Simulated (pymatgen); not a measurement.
# X-ray and neutron powder patterns of Mg₅Si₆

Mg₅Si₆ in the triclinic space group P1̄, with a = 4.143 Å, b = 6.815 Å, c = 7.735 Å, α = 109.4°, β = 105.2° and γ = 91.0° (computed by DFT). Both patterns were computed from this one structure by kinematic theory, for Co Kα₁ radiation (1.7890 Å) and neutrons of 1.5402 Å (nuclear scattering alone). The axis d doesn’t depend on the wavelength, so lines of the same planes stand at the same place.

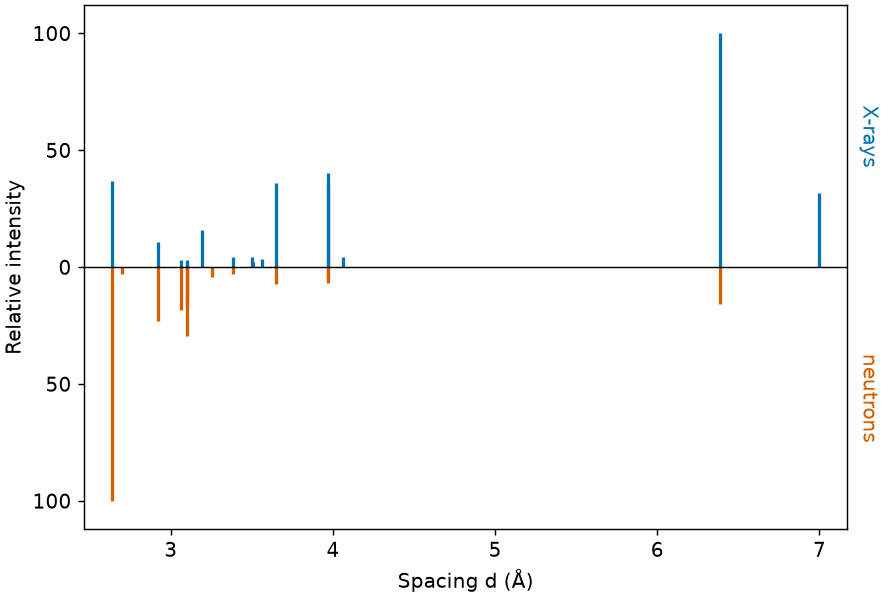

In the range that both cover, (010) (d = 6.387 Å) is the strongest line with X-rays and (12̄0) (d = 2.640 Å) with neutrons. (12̄0) goes from 37 % with X-rays to 100 % with neutrons. (010) goes from 100 % with X-rays to 16 % with neutrons. X-rays scatter from electrons, so Si with 14 of them outweighs Mg with 12, and the atoms' scattering falls off towards small d. Neutrons scatter from nuclei, without such a fall-off, and with scattering lengths that have nothing to do with the number of electrons: 4.1 fm for Si and 5.4 fm for Mg. The X-ray pattern was computed with B factors of 0.8 to 0.9 Å², the neutron pattern with the atoms at rest. Both patterns are scaled to their strongest line in the range shown; lines under about 0.5 % are missing. Whether Mg₅Si₆ takes this structure at room conditions isn't tested here.

Wall times of the underlying runs (pymatgen, Mg5Si6), all on 1 thread of Intel Xeon 6975P-C (Granite Rapids), shared host:

| run | wall time |
| --- | --- |
| X-ray powder pattern | 1.7 s |
| neutron powder pattern | 1.6 s |
